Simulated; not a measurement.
# Spin-resolved density of states of 1T-MnCl₂ monolayer

1T-MnCl₂ monolayer, with a = 3.592 Å in the plane. A PBEsol calculation by the program (a plane-wave cutoff of 420 eV and 12 × 12 × 1 k-points). Moments: Mn 4.3 μB, on a single atom of the cell; whether another order lies lower isn't shown here. The curves are smoothed (Gaussian, σ = 0.11 eV).

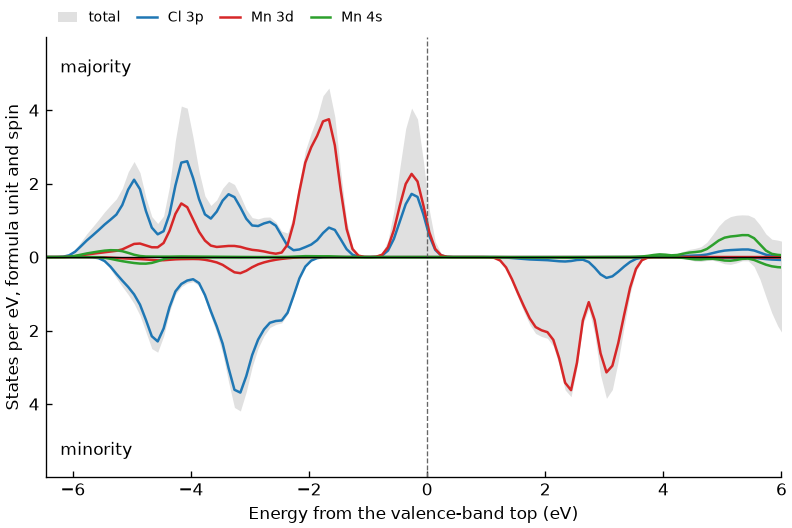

The net spin moment, the surplus of filled majority states, is 5.00 μB per formula unit. The gap is 1.4 eV wide, both spins counted. Averaged over filled and empty states, the Mn 3d states of the two spins are centred at −2.2 and 1.9 eV, an exchange splitting of 4.1 eV.

PBEsol as a rule gives too small a gap.

Cost of the run (SCF, states at listed k-points, fields at the nuclei and DOS, PBEsol, spin-polarised, MnCl2, 3 atoms, k-mesh 12×12×1, cutoff 420 eV): 9.4 s of wall time on 4 threads of Arm Neoverse V1, shared host.
